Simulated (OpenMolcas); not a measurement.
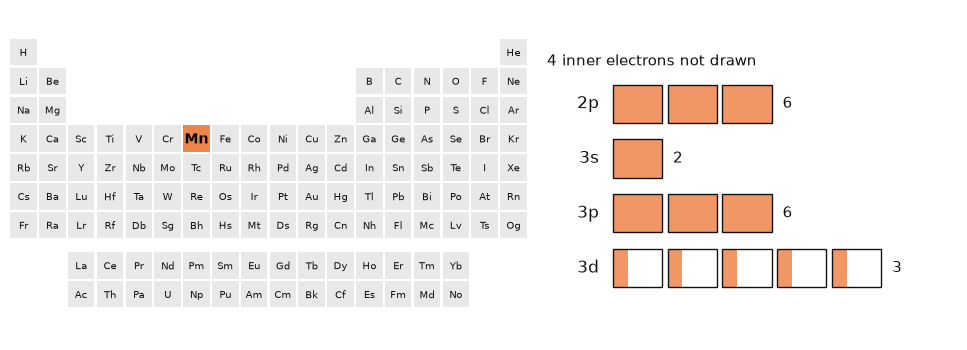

*Left, the place of manganese in the periodic table; right, the outer shells of the leading configuration of the lowest level: a box for each of the 2l + 1 orbitals, shaded by the share of the shell that is filled, with the electron count at the right.*

Mn⁴⁺: multiconfigurational calculation

Mn⁴⁺, among 2 point charges of −2 e at 1.8 Å, linear (D∞h), whose field is part of the energies. Computed at this level: state-averaged SS-CASPT2, IPEA shift 0.25, imaginary shift 0.1 hartree, closed shells 3s 3p correlated, active space 3 electrons in the shell 3d, basis ANO-RCC-VDZP, DKH2 scalar Hamiltonian, spin-orbit coupling by RASSI with atomic mean-field integrals (OpenMolcas).

Input file:
```
&GATEWAY
Coord
1

Mn 0.0 0.0 0.0
Basis=ANO-RCC-VDZP
Group=XYZ
NoMove
AngMom=0.0 0.0 0.0
AMFI
XField
1 Angstrom 0
0.000000 0.000000 1.800000 -2.000000
&SEWARD
&RASSCF
FileOrb=start.orb
Symmetry=1
Spin=4
nActEl=3 0 0
Inactive=3 6
Ras2=5 0
CIRoot=10 10 1
SDav=10
CIMx=300
Iter=120 100
PrWF=0.3
OrbListing=Nothing
MaxOrb=0
>>> COPY $Project.JobIph JOB001
&RASSCF
FileOrb=start.orb
Symmetry=1
Spin=2
nActEl=3 0 0
Inactive=3 6
Ras2=5 0
CIRoot=40 40 1
SDav=40
CIMx=300
Iter=120 100
PrWF=0.3
OrbListing=Nothing
MaxOrb=0
>>> COPY $Project.JobIph JOB002
&RASSI
NrOfJobIphs=2 10 40
1 2 3 4 5 6 7 8 9 10
1 2 3 4 5 6 7 8 9 10 11 12 13 14 15 16 17 18 19 20 21 22 23 24 25 26 27
28 29 30 31 32 33 34 35 36 37 38 39 40
IphNames
JOB001
JOB002
EJob
SpinOrbit
DIPRint=1.0
SOCoupling=1000.0
Subsets=2
Property=9
'ANGMOM' 1 'ANGMOM' 2 'ANGMOM' 3 'MLTPL  1' 1 'MLTPL  1' 2 'MLTPL  1' 3
'AMFI' 1 'AMFI' 2 'AMFI' 3
SOProperty=3
'ANGMOM' 1 'ANGMOM' 2 'ANGMOM' 3
>>> COPY JOB001 $Project.JobIph
&CASPT2
Multistate=10 1 2 3 4 5 6 7 8 9 10
NoMult
Frozen=2 3
IPEA=0.25
Imaginary=0.1
MaxIter=60
WThr=0.0 0.3 0.05
PrWF=0.5
NoMix
>>> COPY JOB002 $Project.JobIph
&CASPT2
Multistate=40 1 2 3 4 5 6 7 8 9 10 11 12 13 14 15 16 17 18 19 20 21 22
23 24 25 26 27 28 29 30 31 32 33 34 35 36 37 38 39 40
NoMult
Frozen=2 3
IPEA=0.25
Imaginary=0.1
MaxIter=60
WThr=0.0 0.3 0.05
PrWF=0.5
NoMix
```

The file start.orb holds starting orbitals from an earlier step. A driver script formed the levels outside the program, from RASSI's spin-orbit matrix and the CASPT2 energies (for multi-state variants, the effective Hamiltonian), averaged over the components of each term or state. The log and the time are those of the CASPT2 step.

Hardware: 1 thread of Arm Neoverse V2, 24 GiB of memory available, shared host.

Launched with:
```bash
OMP_NUM_THREADS=1 MOLCAS_MEM=1689 MOLCAS_PROJECT=a pymolcas a.inp > a.log  # once for each step of the input, in one work folder
```

Output (extracts):
```
--- CASPT2 ---
Orbital specifications:
      -----------------------

      Symmetry species                           1   2
                                                ag  au
      Frozen orbitals                            2   3
      Inactive orbitals                          1   3
      Active orbitals                            5   0
      Secondary orbitals                         7  13
      Deleted orbitals                           0   0
      Number of basis functions                 15  19
Type of calculation                        SS-CASPT2
      Fock operator                              state-specific
      IPEA shift                                 0.25
      Real shift                                 0.00
      Imaginary shift                            0.10
      The input orbitals will be transformed to quasi-canonical
Reference energy:       -1158.2816800538
      E2 (Non-variational):      -0.2312160927
      Shift correction:          -0.0000556431
      E2 (Variational):          -0.2312717358
      Total energy:           -1158.5129517896
      Residual norm:              0.0000002827
      Reference weight:           0.96691
      Contributions to the CASPT2 correlation energy
      Active & Virtual Only:         -0.0126370408
      One Inactive Excited:          -0.1006097152
      Two Inactive Excited:          -0.1179693367
Reference energy:       -1158.2816800538
      E2 (Non-variational):      -0.2312160966
      Shift correction:          -0.0000556431
      E2 (Variational):          -0.2312717398
      Total energy:           -1158.5129517935
      Residual norm:              0.0000002827
      Reference weight:           0.96691
      Contributions to the CASPT2 correlation energy
      Active & Virtual Only:         -0.0126370432
      One Inactive Excited:          -0.1006097168
      Two Inactive Excited:          -0.1179693366
::    CASPT2 Root  1     Total energy:  -1158.51295179
::    CASPT2 Root  2     Total energy:  -1158.51295179
::    CASPT2 Root  3     Total energy:  -1158.50673253
::    CASPT2 Root  4     Total energy:  -1158.49542807
::    CASPT2 Root  5     Total energy:  -1158.49542800
::    CASPT2 Root  6     Total energy:  -1158.47716152
::    CASPT2 Root  7     Total energy:  -1158.47716146
::    CASPT2 Root  8     Total energy:  -1158.42500858
::    CASPT2 Root  9     Total energy:  -1158.42500858
::    CASPT2 Root 10     Total energy:  -1158.36430931
--- CASPT2 ---
Orbital specifications:
      -----------------------

      Symmetry species                           1   2
                                                ag  au
      Frozen orbitals                            2   3
      Inactive orbitals                          1   3
      Active orbitals                            5   0
      Secondary orbitals                         7  13
      Deleted orbitals                           0   0
      Number of basis functions                 15  19
Type of calculation                        SS-CASPT2
      Fock operator                              state-specific
      IPEA shift                                 0.25
      Real shift                                 0.00
      Imaginary shift                            0.10
      The input orbitals will be transformed to quasi-canonical
Reference energy:       -1158.1879218402
      E2 (Non-variational):      -0.2381938505
      Shift correction:          -0.0000658616
      E2 (Variational):          -0.2382597120
      Total energy:           -1158.4261815522
      Residual norm:              0.0000003444
      Reference weight:           0.96496
      Contributions to the CASPT2 correlation energy
      Active & Virtual Only:         -0.0137566302
      One Inactive Excited:          -0.1061923107
      Two Inactive Excited:          -0.1182449096
Reference energy:       -1158.1879218402
      E2 (Non-variational):      -0.2382091097
      Shift correction:          -0.0000657395
      E2 (Variational):          -0.2382748492
      Total energy:           -1158.4261966894
      Residual norm:              0.0000003384
      Reference weight:           0.96496
      Contributions to the CASPT2 correlation energy
      Active & Virtual Only:         -0.0137536879
      One Inactive Excited:          -0.1062033318
      Two Inactive Excited:          -0.1182520900
::    CASPT2 Root  1     Total energy:  -1158.42618155
::    CASPT2 Root  2     Total energy:  -1158.42619669
::    CASPT2 Root  3     Total energy:  -1158.42062380
::    CASPT2 Root  4     Total energy:  -1158.42062396
::    CASPT2 Root  5     Total energy:  -1158.42550711
::    CASPT2 Root  6     Total energy:  -1158.42549468
::    CASPT2 Root  7     Total energy:  -1158.41922592
::    CASPT2 Root  8     Total energy:  -1158.41924029
::    CASPT2 Root  9     Total energy:  -1158.41810424
::    CASPT2 Root 10     Total energy:  -1158.41810423
::    CASPT2 Root 11     Total energy:  -1158.40867859
::    CASPT2 Root 12     Total energy:  -1158.40661187
::    CASPT2 Root 13     Total energy:  -1158.40661187
::    CASPT2 Root 14     Total energy:  -1158.40352857
::    CASPT2 Root 15     Total energy:  -1158.38852027
::    CASPT2 Root 16     Total energy:  -1158.38848551
::    CASPT2 Root 17     Total energy:  -1158.39423662
::    CASPT2 Root 18     Total energy:  -1158.38497171
::    CASPT2 Root 19     Total energy:  -1158.38498711
::    CASPT2 Root 20     Total energy:  -1158.36613458
::    CASPT2 Root 21     Total energy:  -1158.36613803
::    CASPT2 Root 22     Total energy:  -1158.36244568
::    CASPT2 Root 23     Total energy:  -1158.36059171
::    CASPT2 Root 24     Total energy:  -1158.36059170
::    CASPT2 Root 25     Total energy:  -1158.35846500
::    CASPT2 Root 26     Total energy:  -1158.35846500
::    CASPT2 Root 27     Total energy:  -1158.34811817
::    CASPT2 Root 28     Total energy:  -1158.34812197
::    CASPT2 Root 29     Total energy:  -1158.30775882
::    CASPT2 Root 30     Total energy:  -1158.30775727
```

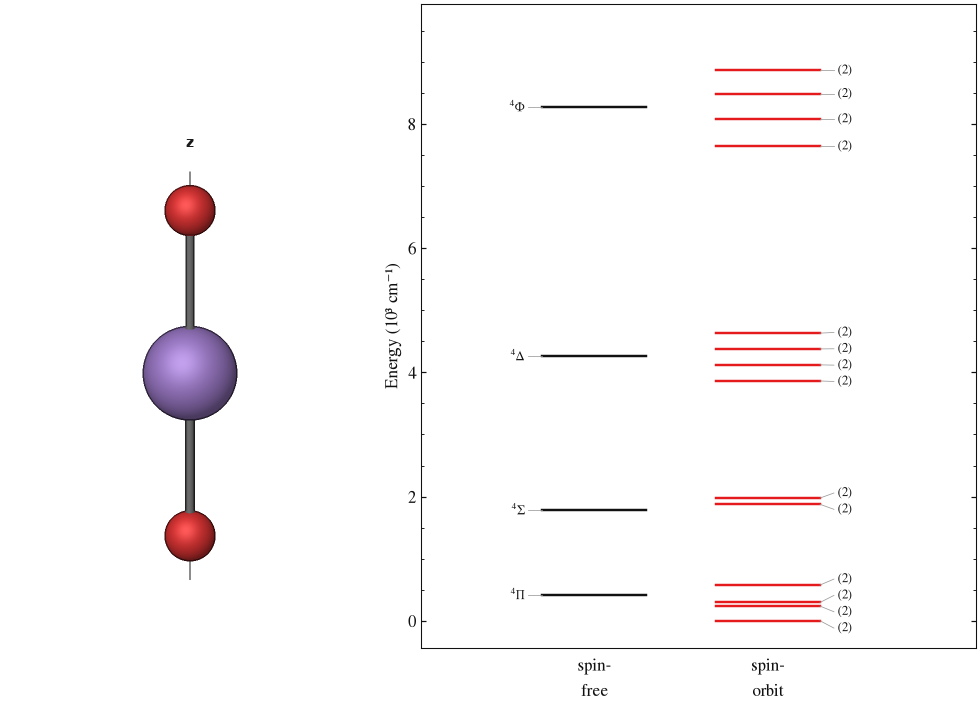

*Mn⁴⁺ (3d³) among 2 point charges of −2 e at 1.8 Å, arranged as: linear (D∞h), with its levels. Labels give the representation in O, Td, D4 or D3 as the site allows (double group for half-integer spin) where it could be assigned and, in brackets, the degeneracy; spin-free states, where drawn, share the zero of the spin-orbit levels.*

The ground level is a Kramers doublet, 100 % from states of spin multiplicity 4. Its principal g values are 1.90, 1.90 and 2.43. The next level lies at 236 cm⁻¹. The lowest spin-free state is ⁴Π; of the same spin there follow at 1,360 cm⁻¹ (⁴Σ), 3,850 cm⁻¹ (⁴Δ) and 7,860 cm⁻¹ (⁴Φ) above it.

Results in brief:

| quantity | value |
| --- | --- |
| outcome | converged |
| energy of the lowest spin-free term | −1158.51295 hartree |
| energy of the lowest spin-orbit level | −1158.51483 hartree |
| CASPT2 correlation energy | −0.2313 hartree |
| largest spread among components of a term | 33.4 cm⁻¹ |
| lowest reference weight | 0.960 |
| wall time | 2.6 s |

Notes:

To bear in mind: point charges lack covalency, field too small at true ligand charges.
